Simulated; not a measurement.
# CuCl (F-43m): phonon inputs changed

Aim: a phonon run on CuCl (F-43m) at the usual settings, then tests of other inputs against it.

Main program and level: unnamed code; DFT LDA, scalar-relativistic, plane waves, PAW; PAW set soft_1.

## (1) The structure

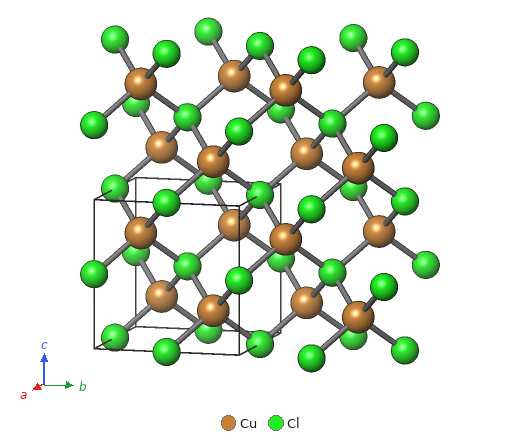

The cell as given, slightly off an axis (copper orange, chlorine green). 1×2×2 cells are drawn. This picture shows the conventional cell, with its axes. Some periodic images of atoms are drawn too.

As a file:

```cif
data_structure
_symmetry_space_group_name_H-M 'P 1'
_symmetry_Int_Tables_number 1
_cell_length_a 3.6819
_cell_length_b 3.6819
_cell_length_c 3.6819
_cell_angle_alpha 60.004
_cell_angle_beta 60.004
_cell_angle_gamma 60.004
_cell_volume 35.30
loop_
_atom_site_label
_atom_site_type_symbol
_atom_site_fract_x
_atom_site_fract_y
_atom_site_fract_z
_atom_site_occupancy
Cu1 Cu 0.99149 0.99149 0.99149 1
Cl2 Cl 0.24151 0.24151 0.24151 1
```

## (2) Zone-centre response

The cell comes from relaxations at this level that are not shown. The zone centre comes first: it holds the modes that light can see, as far as symmetry allows. The response to a homogeneous field gives the Born charges and the dielectric tensor, and its change with displacement the Raman tensors.

File input.yaml:

```yaml
crystal:
  lattice:
    - [1.841041817, 1.0629259886, 3.0061533663]
    - [-1.841041817, 1.0629259886, 3.0061533663]
    - [0.0, -2.1258519772, 3.0061533663]
  atoms:
    - { symbol: Cu, position: [0.9914895357, 0.9914895357, 0.9914895357] }
    - { symbol: Cl, position: [0.2415104643, 0.2415104643, 0.2415104643] }
kpoints:
  mp_grid: { grid: [9, 9, 9] }
hamiltonian:
  xc: lda
  pseudopotentials: { kind: paw, paw: { folder: soft_1 }, xc_functional: pbe }
scf:
  occupations: { method: fixed }
output:
  eigenvalues: true
phonons:
  method: dfpt
  dielectric: true
  rigid_motions: translations
  raman: true
```

The run is started by

```console
dft run input.yaml --threads 4 --pin off --max-ram 10240MiB --backend cpu --events-out ev --progress --plain --runs-dir out
```

Numbers of over 12 decimals in the logs are rounded to 6 here.

Output:

```text
Engine: dft, x86_64-unknown-linux-gnu
Pseudopotentials: kind: paw
Pseudopotential: Cu, paw, valence charge 19, recommended cutoff 420 eV (normal), soft_1/Cu.paw
Pseudopotential: Cl, paw, valence charge 7, recommended cutoff 420 eV (normal), soft_1/Cl.paw
Functional definition: SPW92
  exchange = slater_x
  correlation = pw_c
Crystal: 2 atoms, lattice volume = 35.296 Å³
Basis set: ecut = 420 eV, 701 PW (Γ), exchange–correlation on 50×50×50 points (8 copies of the dense FFT grid, shifted against one another)
Bands: 17, of which v1, the nominal top of the filled ones, is band 13 counted from 1 (12 counted from 0)
Symmetry: 6 space group operations
k-points: 205 of 729 (irreducible under 2 space group operations, time reversal used)
Non-local potential: Cu, projectors of the file, l = 0: 3, l = 1: 2, l = 2: 3, l = 3: 1
Non-local potential: Cl, projectors of the file, l = 0: 2, l = 1: 2, l = 2: 1
PAW form: soft (Blöchl's): semilocal exchange-correlation on the pseudo side does not see the compensation charge
PAW frozen core: Cu, regenerated for the run's functional, and the local potential with it (the file was generated under x = pbe(κ = 0.804, μ = 0.219515), c = pbe(β = 0.066725))
PAW frozen core: Cl, regenerated for the run's functional, and the local potential with it (the file was generated under x = pbe(κ = 0.804, μ = 0.219515), c = pbe(β = 0.066725))
PAW one-centre angular grid: Cu, 590 points (default); XC on 64 Gauss nodes
PAW one-centre angular grid: Cl, 110 points (default); XC on 64 Gauss nodes
Initial density: superposition of atomic densities (chi_scale 0.1, normalization cell, long waves kept (reshape's long-wave potential 0.00 eV rms))
Initial wavefunctions: pseudopotential atomic-orbital guess
Functional: x = slater, c = lda
SCF iter   1: F=—  HF=-7601.233097 eV  |F-HF|=—  |Δ(HF+E_count)|=         —  Δρ=8.99e-2  dr2=2.63e0  ethr=3.10e-3  ⟨swp⟩=5.0  Hψ=16034  notcnv=0  defer=389
preconditioner: auto → none  [insulator: Δε(μ)=1.681 eV  Ē_g=11.849 eV  n_scr=14 (ndim 8)  ℏωp=26.5 eV  f_vac=0.052  ε∞_Penn≈6.0]
SCF iter   2: F=—  HF=-7601.440379 eV  |F-HF|=—  |Δ(HF+E_count)|=   2.07e-1  Δρ=1.57e-1  dr2=4.96e0  ethr=3.10e-3  ⟨swp⟩=3.0  Hψ=9158  notcnv=0  defer=327
SCF iter   3: F=—  HF=-7600.568704 eV  |F-HF|=—  |Δ(HF+E_count)|=   8.72e-1  Δρ=3.03e-2  dr2=1.17e-1  ethr=3.10e-3  ⟨swp⟩=2.4  Hψ=7209  notcnv=0  defer=329
SCF iter   4: F=—  HF=-7600.569056 eV  |F-HF|=—  |Δ(HF+E_count)|=   3.52e-4  Δρ=2.01e-2  dr2=6.43e-2  ethr=4.51e-4  ⟨swp⟩=2.0  Hψ=6559  notcnv=0  defer=371
SCF iter   5: F=—  HF=-7600.575845 eV  |F-HF|=—  |Δ(HF+E_count)|=   6.79e-3  Δρ=6.92e-3  dr2=9.38e-3  ethr=2.47e-4  ⟨swp⟩=2.0  Hψ=4911  notcnv=0  defer=402
SCF iter   6: F=—  HF=-7600.574943 eV  |F-HF|=—  |Δ(HF+E_count)|=   9.02e-4  Δρ=2.32e-4  dr2=9.48e-6  ethr=3.61e-5  ⟨swp⟩=2.0  Hψ=4907  notcnv=0  defer=405
SCF iter   7: F=—  HF=-7600.574956 eV  |F-HF|=—  |Δ(HF+E_count)|=   1.29e-5  Δρ=7.55e-5  dr2=1.42e-6  ethr=3.65e-8  ⟨swp⟩=3.1  Hψ=6463  notcnv=0  defer=143
SCF iter   8: F=—  HF=-7600.574955 eV  |F-HF|=—  |Δ(HF+E_count)|=   5.46e-7  Δρ=6.00e-5  dr2=9.13e-7  ethr=5.44e-9  ⟨swp⟩=2.0  Hψ=5106  notcnv=0
SCF iter   9: F=—  HF=-7600.574955 eV  |F-HF|=—  |Δ(HF+E_count)|=   1.33e-7  Δρ=2.54e-5  dr2=1.63e-7  ethr=3.51e-9  ⟨swp⟩=1.0  Hψ=3485  notcnv=0
SCF iter  10: F=—  HF=-7600.574955 eV  |F-HF|=—  |Δ(HF+E_count)|=   2.73e-8  Δρ=5.01e-6  dr2=6.34e-9  ethr=6.27e-10  ⟨swp⟩=1.9  Hψ=4189  notcnv=0
SCF iter  11: F=-7600.574955 eV  HF=-7600.574955 eV  |F-HF|=2.46e-11  |Δ(HF+E_count)|=  8.11e-10  Δρ=4.49e-7  dr2=4.31e-11  ethr=1.00e-12  ⟨swp⟩=7.8  Hψ=24693  notcnv=0
SCF 1 converged in 11 iterations: F = -7600.574955 eV  dr2 = 4.31e-11
  greatest PAW one-centre occupation: 1.001 electrons in one spin orbital (limit 2), on the Cu atom at site 0 (counted from 0), in its partial waves of l = 0
NSCF: frozen V_eff on 8 k-points
DFPT response loops at Γ: preconditioner auto → none (the input reference at scf.mixing.eps_inf says where Resta's filter doesn't serve); β = 0.50; Broyden in place of MSR1
── the response to a field inside a basis, on 16×16×16 k-points: an SCF that follows is theirs, and a resumed run solves both again ──
Bands: 14, of which v1, the nominal top of the filled ones, is band 13 counted from 1 (12 counted from 0)
k-points: 408
Initial density: handed on by an earlier stage of this run
Initial wavefunctions: pseudopotential atomic-orbital guess (no wavefunctions were taken with the density)
Eigensolver: Dense (408 Hₖ)
SCF iter   1: F=—  HF=-7600.574979 eV  |F-HF|=—  |Δ(HF+E_count)|=         —  Δρ=2.42e-4  dr2=5.72e-6  ethr=1.00e-1
preconditioner: auto → none  [insulator: Δε(μ)=0.668 eV  Ē_g=8.459 eV  n_scr=14 (ndim 8)  ℏωp=26.5 eV  f_vac=0.092  ε∞_Penn≈10.8]
SCF iter   2: F=—  HF=-7600.574985 eV  |F-HF|=—  |Δ(HF+E_count)|=   5.51e-6  Δρ=6.25e-4  dr2=7.28e-5  ethr=2.20e-8
SCF iter   3: F=—  HF=-7600.575010 eV  |F-HF|=—  |Δ(HF+E_count)|=   2.51e-5  Δρ=7.25e-4  dr2=1.16e-4  ethr=2.20e-8
SCF iter   4: F=—  HF=-7600.574977 eV  |F-HF|=—  |Δ(HF+E_count)|=   3.26e-5  Δρ=2.00e-5  dr2=5.75e-8  ethr=2.20e-8
SCF iter   5: F=—  HF=-7600.574977 eV  |F-HF|=—  |Δ(HF+E_count)|=  9.85e-10  Δρ=5.04e-6  dr2=3.75e-9  ethr=2.21e-10
SCF iter   6: F=-7600.574977 eV  HF=-7600.574977 eV  |F-HF|=1.82e-12  |Δ(HF+E_count)|=  1.39e-10  Δρ=3.63e-7  dr2=1.66e-11  ethr=1.44e-11
SCF 1 converged in 6 iterations: F = -7600.574977 eV  dr2 = 1.66e-11
DFPT response loops at Γ: mixed as the last ones told, above
DFPT response loops at Γ: mixed as the last ones told, above
SCF converged after 11 iterations
Free energy (F): -7600.574955 eV
Harris-Foulkes:  -7600.574955 eV  (|F-HF|=2.46e-11)
Internal energy: -7600.574955 eV  (E = F + TS)
E sigma→0 (E₀):  -7600.574955 eV
Fermi energy:    8.443104 eV
--- Per-component energies (eV) ---
  E_band       = -497.783741
  E_kinetic    = 415.642506
  E_local      = -6131.528858  (includes V_loc(G=0)·N_el)
  E_nonlocal   = 940.336042
  E_hartree    = 2621.818951
  E_xc         = -173.773485
  E_vxc        = -203.566131  (∫ρ·V_xc dr)
  E_paw        = -2379.586798  (= ΣΔE_a)
  E_vpaw       = -762.306661  (= ΣTr[D̂ρ^β])
  E_aug_tail   = 0.000822  (compensation charges beyond the density's cutoff)
  E_ewald      = -2894.124288
  E_core_change = 0.640153  (= ΣΔE_core)
  E_smearing   = -0.000000  (= −TS)
  E_closure    = 0.000000  (closes the sum)
  Σ components = -7600.574955   (vs F -7600.574955, Δ=0.00e0)
--- Band table (eV; the first three rows and the last of 205) ---
  k-point 0: bands = [... 9 lower, 6.4628, 8.4429, 8.4431, 8.4431, 9.0822, 14.9880, 14.9880, 14.9894]
  k-point 1: bands = [... 9 lower, 6.4528, 8.0239, 8.3637, 8.3638, 9.7053, 14.7338, 15.1762, 15.1773]
  k-point 2: bands = [... 9 lower, 6.4464, 7.4568, 8.1604, 8.1605, 10.6448, 14.4774, 15.5152, 15.5158]
  k-point 204: bands = [... 9 lower, 6.5255, 6.6591, 7.5099, 7.6587, 11.8723, 14.6909, 15.7626, 15.9759]
--- Phonons (Γ-DFPT): 4 representative perturbations + reference, on 205 of 729 k-points (Σ response iterations 12) ---
  k mesh reduced under 2 symmetry operations, with k and −k counted as one. Each operation leaves every solved perturbation unchanged. A smaller set is not considered because the run solves the response to a homogeneous field
  ASR residual: 3.625e-4 → 0.000e0 eV/Å²; symmetrization residual: 4.821e-6 eV/Å²
  ASR residual per site (eV/Å²): 3.63e-4 6.77e-5
  Γ frequencies (cm⁻¹): 0.00 0.00 0.00 190.12 190.19 190.19
  ε∞ (high-frequency dielectric tensor):
        5.606435     0.000000     0.000000
        0.000000     5.606435    -0.000000
        0.000000     0.000000     5.604922
  ε⁰ (static dielectric tensor: ions relaxed, cell fixed):
        7.314985     0.000000     0.000000
        0.000000     7.314985    -0.000000
        0.000000    -0.000000     7.314930
  ε⁰ − ε∞ (ionic part):
        1.708550     0.000000     0.000000
        0.000000     1.708550    -0.000000
        0.000000    -0.000000     1.710007
  softest optical mode at Γ: 190.12 cm⁻¹; the repairs (sum rule, projections) moved no ω² at Γ by more than (1.33 cm⁻¹)²
  Born effective charges Z* (e; rows j = field, columns β = displacement):
    site 0:
         1.00437    0.00000    0.00000
         0.00000    1.00437   -0.00000
         0.00000    0.00000    1.00445
    site 1:
        -1.00437   -0.00000   -0.00000
        -0.00000   -1.00437    0.00000
        -0.00000   -0.00000   -1.00445
  Z* charge neutrality: 1.829e-4 e pre-enforcement
  solved inside a basis spanned on kpoints, on 16×16×16 k-points transformed towards the longest dipole: ε∞ is read to err by 2.5e-2, Z* by 2.0e-2 e (field_mesh: kpoints solves on kpoints); Z* is corrected for what the basis lacks
  Raman tensors (in the event stream and the table raman_tensors.tsv): an entry may err by 2.0e-1 Å², one of the second-order susceptibility by 6.0e0 pm/V (basis, points and sum rule); their sum over the sites missed zero by 9.706e-5 Å² ahead of its enforcement
  optical modes at Γ without the LO–TO term, one row a degenerate level:
      ω (cm⁻¹)  modes    IR ((D/Å)²/amu)  static Raman (Å⁴/amu)  depolarisation
        190.12      1             1.0229                40.7877           0.750
        190.19      2             2.0454                81.4217           0.750
  optical modes at Γ + LO–TO along q̂ = [1.0000, 0.0000, 0.0000]:
      ω (cm⁻¹)  modes    IR ((D/Å)²/amu)  static Raman (Å⁴/amu)  depolarisation
        190.12      1             1.0229                40.7877           0.750
        190.19      1             1.0227                40.7108           0.750
        217.24      1             1.0227               267.6910           0.750
  optical modes at Γ + LO–TO along q̂ = [0.0000, 1.0000, 0.0000]:
      ω (cm⁻¹)  modes    IR ((D/Å)²/amu)  static Raman (Å⁴/amu)  depolarisation
        190.12      1             1.0229                40.7877           0.750
        190.19      1             1.0227                40.7108           0.750
        217.24      1             1.0227               267.6910           0.750
  optical modes at Γ + LO–TO along q̂ = [0.0000, 0.0000, 1.0000]:
      ω (cm⁻¹)  modes    IR ((D/Å)²/amu)  static Raman (Å⁴/amu)  depolarisation
        190.19      2             2.0454                81.4217           0.750
        217.20      1             1.0229               268.1030           0.750
```

Run time: 2 min. Hardware: 4 threads of Intel Xeon 6975P-C (Granite Rapids), shared host; peak memory 2.1 GiB.

In the SCF lines HF is the Harris–Foulkes energy and dr2 the Hartree energy of the density residual, in eV; the loop may stop once dr2 is under the threshold and the program's other checks hold. Hψ counts applications of the Hamiltonian.

Numbers from this step:

| Quantity | Value |
| --- | --- |
| gap on the k-mesh | 0.6391 eV |
| volume per atom | 17.65 Å³ |
| sum-rule residual before enforcement | 3.63e-4 eV/Å² |
| miss of the charge sum rule | 1.83e-4 e |
| estimated error of the dielectric tensor | 0.02538 |
| estimated error of the Born charges | 0.01962 e |
| point group | 3m |
| highest optical mode at the zone centre (no LO-TO term) | 190.2 cm⁻¹ |
| lowest optical zone-centre mode | 190.1 cm⁻¹ |
| mean high-frequency dielectric constant | 5.606 |
| largest Born charge (third of the trace) | 1.004 e |
| mean static dielectric constant | 7.315 |
| top of the zone-centre spectrum with the field | 217.2 cm⁻¹ |

Without the LO-TO term. Patterns of degenerate modes are one choice out of their space. The modes at Γ (shares of kinetic energy by element, %):

```csv
mode,frequency (cm⁻¹),symmetry,Cu %,Cl %
1,0.0,acoustic,64,36
2,0.0,acoustic,64,36
3,0.0,acoustic,64,36
4,190.1,T2,36,64
5,190.2,T2,36,64
6,190.2,T2,36,64
```

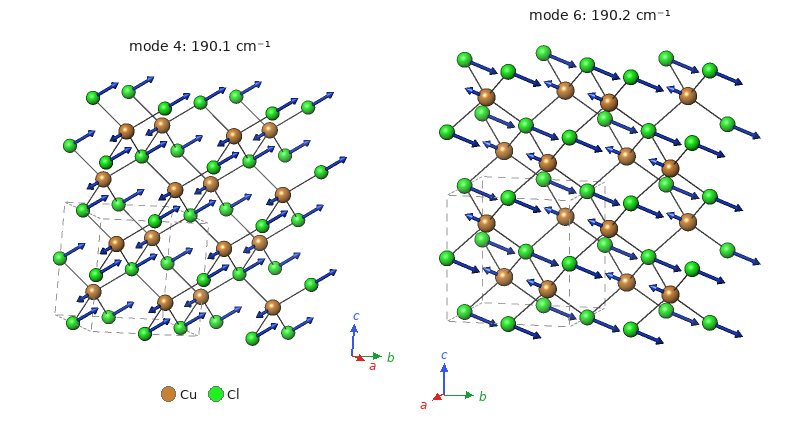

Displacement patterns of modes 4 and 6 at Γ; arrows are exaggerated. 1×2×2 conventional cells are drawn. Some periodic images of atoms are drawn too.

Before it was imposed, the acoustic sum rule was missed by 3.6e-4 eV/Å² and the charge sum rule by 1.8e-4 e. Small misses are needed for a sound result but don't prove that mesh and cutoff are converged. The lowest optical mode is real, 190 cm⁻¹.

## (3) The dispersion

Stability and thermal properties need the whole zone. Linear response on a 3×3×3 q mesh gives force constants as far as a supercell of that size would, and the tensors from the zone-centre run are typed in so that the long-range dipole term is interpolated apart.

input.yaml, the sections that differ from step 2:

```yaml
phonons:
  method: dfpt
  qmesh: [3, 3, 3]
  temperatures: { t_max: 1000, t_step: 50 }
  qpath:
    path:
      - [[0.0, 0.0, 0.0], [0.5, 0.49997169, -2.831e-05], [0.62499292, 0.62495753, 0.24996461]]
      - [[0.74997877, 0.3749363, 0.37495753], [0.0, 0.0, 0.0], [0.49998584, 0.49995753, 0.49997169], [0.74998584, 0.49994338, 0.24995753], [0.5, 0.49997169, -2.831e-05]]
    npoints: 10
  non_analytic_term:
    high_frequency_dielectric_tensor: [[5.6064, 0.0, 0.0], [0.0, 5.6064, 0.0], [0.0, 0.0, 5.6049]]
    born_effective_charges:
      - { species: Cu, tensor: [[1.0044, 0.0, 0.0], [0.0, 1.0044, 0.0], [0.0, 0.0, 1.0045]] }
      - { species: Cl, tensor: [[-1.0044, 0.0, 0.0], [0.0, -1.0044, 0.0], [0.0, 0.0, -1.0045]] }
    source: "zone-centre run at this cell"
# crystal, kpoints, hamiltonian, scf, output: as in step 2
```

Output:

```text
Warning: phonons: the dynamical matrix that this run interpolates holds no multipole term above the dipole-dipole one, and a site of this crystal is no centre of inversion, so its interpolated transverse optical and acoustic branches and sound speeds can stay off near Gamma, and the density of states and the thermodynamics with them. What a run solves at a wave vector of phonons.qpoints, Gamma apart, where the deck admits one, is free of this, and under fd what a larger phonons.supercell samples
[...]
Crystal: 2 atoms, lattice volume = 35.296 Å³
Basis set: ecut = 420 eV, 701 PW (Γ), exchange–correlation on 50×50×50 points (8 copies of the dense FFT grid, shifted against one another)
Bands: 17, of which v1, the nominal top of the filled ones, is band 13 counted from 1 (12 counted from 0)
Symmetry: 6 space group operations
k-points: 85 of 729 (time reversal used)
[...]
SCF iter   1: F=—  HF=-7601.233061 eV  |F-HF|=—  |Δ(HF+E_count)|=         —  Δρ=8.99e-2  dr2=2.63e0  ethr=3.10e-3  ⟨swp⟩=5.0  Hψ=6632  notcnv=0  defer=158
[...]
SCF iter  12: F=-7600.574955 eV  HF=-7600.574955 eV  |F-HF|=1.82e-12  |Δ(HF+E_count)|=  1.82e-12  Δρ=7.48e-8  dr2=1.12e-12  ethr=1.00e-12  ⟨swp⟩=8.0  Hψ=8373  notcnv=0
SCF 1 converged in 12 iterations: F = -7600.574955 eV  dr2 = 1.12e-12
[...]
NSCF: frozen V_eff on 85 k-points
[...]
DFPT response loops at q = (0, 0, 0) (fractional): preconditioner auto → none (the input reference at scf.mixing.eps_inf says where Resta's filter doesn't serve); β = 0.50; Broyden in place of MSR1
[...]
SCF converged after 12 iterations
Free energy (F): -7600.574955 eV
[...]
Internal energy: -7600.574955 eV  (E = F + TS)
E sigma→0 (E₀):  -7600.574955 eV
Fermi energy:    8.443101 eV
[...]
--- Band table (eV; the first three rows and the last of 85) ---
  k-point 0: bands = [... 9 lower, 6.4628, 8.4429, 8.4431, 8.4431, 9.0822, 14.9880, 14.9880, 14.9894]
  k-point 1: bands = [... 9 lower, 6.4528, 8.0239, 8.3637, 8.3638, 9.7053, 14.7338, 15.1762, 15.1773]
  k-point 2: bands = [... 9 lower, 6.4464, 7.4568, 8.1604, 8.1605, 10.6448, 14.4774, 15.5152, 15.5158]
  k-point 84: bands = [... 9 lower, 6.5255, 6.6590, 7.5099, 7.6587, 11.8723, 14.6909, 15.7626, 15.9759]
--- Phonons (Γ-DFPT): 4 representative perturbations + reference (Σ response iterations 12) ---
  ASR residual: 9.366e-5 → 0.000e0 eV/Å²; symmetrization residual: 1.323e-6 eV/Å²
  ASR residual per site (eV/Å²): 9.37e-5 4.80e-6
  Γ frequencies (cm⁻¹): 0.00 0.00 0.00 190.12 190.19 190.19
--- Phonons (arbitrary-q DFPT): 6 irreducible q on the 3×3×3 mesh ---
  q = [0.0000, 0.0000, 0.0000] (star 1, of the zone-centre solve; hermiticity 8.74e-7, symmetrization 7.84e-13): -0.00 0.00 0.00 190.12 190.19 190.19
  q = [0.0000, 0.0000, 0.3333] (star 6, 6 solved perturbations on 405 of 729 k-point pairs; hermiticity 4.15e-7, symmetrization 4.49e-13): 34.46 34.46 113.54 217.32 217.38 269.94
  q = [0.0000, 0.3333, 0.3333] (star 6, 4 solved perturbations in 2268 linear systems a pass and spin channel, the states on 729 of 729 k-point pairs; hermiticity 4.19e-7, symmetrization 3.19e-11): 44.60 44.60 124.19 243.74 243.78 260.40
[...]
sum rule: each row above includes the acoustic sum rule's correction from the zone centre's row sums; it moved no ω² by more than (0.63 cm⁻¹)²
  mesh force constants: q→R imaginary residual 3.17e-16; ASR residual 9.366e-5 → 0.000e0 eV/Å²; symmetrization residual 6.217e-15 eV/Å²
  interpolated dispersion: 63 rows × 6 modes
  density of states and harmonic sums: on the 21×21×21 q-mesh, interpolated from the force constants of a 3×3×3 supercell (with the dipole–dipole term of supplied tensors)
  largest difference from the sums on the solved wave vectors: F 2.78e-2 eV, S 3.74e-5 and C_V 9.54e-6 eV/K
  zero-point energy: 0.059049 eV/cell   skipped modes (ω ≤ 0): 3   left out of the sums: 5.40e-5 of the cell's modes: C_V's classical limit lies that fraction below 3 k_B per atom; for a crystal, a wire or a layer, F and S can be off by more, and a phonons.interpolated_qmesh denser along its periods is the remedy for the sampling
```

Elapsed: 98 s, on 4 threads; peak memory 1.2 GiB.

This step gave:

```
sum-rule residual before enforcement                       : 9.37e-5 eV/Å²
lowest frequency on the path                               : 0 cm⁻¹
highest frequency on the path or at a solved wavevector    : 289.1 cm⁻¹
mean frequency                                             : 158.7 cm⁻¹
Debye temperature (second moment)                          : 343 K
logarithmic mean frequency                                 : 121.9 cm⁻¹
lowest mode on the q mesh (acoustic modes at Γ apart)      : 34.45 cm⁻¹
zero-point energy per atom                                 : 29.52 meV
heat capacity at 300 K                                     : 23.42 J/(mol atoms K)
vibrational entropy at 300 K                               : 39.09 J/(mol atoms K)
edges of the widest gap between branches, on path and mesh : 136.2, 190.1 cm⁻¹
```

Frequencies (cm⁻¹) solved at each irreducible wavevector; negative means imaginary. Frequencies by wavevector, by row:

```csv
q in reciprocal lattice units,star,mode 1,mode 2,mode 3,mode 4,mode 5,mode 6
0 0 0,1,0,0,0,190.1,190.2,190.2
0 0 0.3333,6,34.5,34.5,113.5,217.3,217.4,269.9
0 0.3333 0.3333,6,44.6,44.6,124.2,243.7,243.8,260.4
0 0.3333 -0.3333,6,43.3,57,131.8,242.1,264,273.8
0.3333 0.3333 0.3333,2,34.5,34.5,113.5,217.4,217.4,269.9
0.3333 0.3333 -0.3333,6,43.3,57,131.8,242.1,264,273.8
```

Symmetry leaves 6 wavevectors to solve. The lowest mode among them, the acoustic zeros apart, lies at q = (0.333, 0.333, 0.333) and is real, 34.5 cm⁻¹.

(Part 1 of 3 ends here.)

[Logs are printed without paths, hosts, clocks, repeated set-up lines and the standing remarks that a program may print on its own settings, such as how far it seeks lower states.]

[Hosts, paths, dates, database ids (printed as entryN), source tags and the programs' standing remarks are cut or masked in the printed files.]
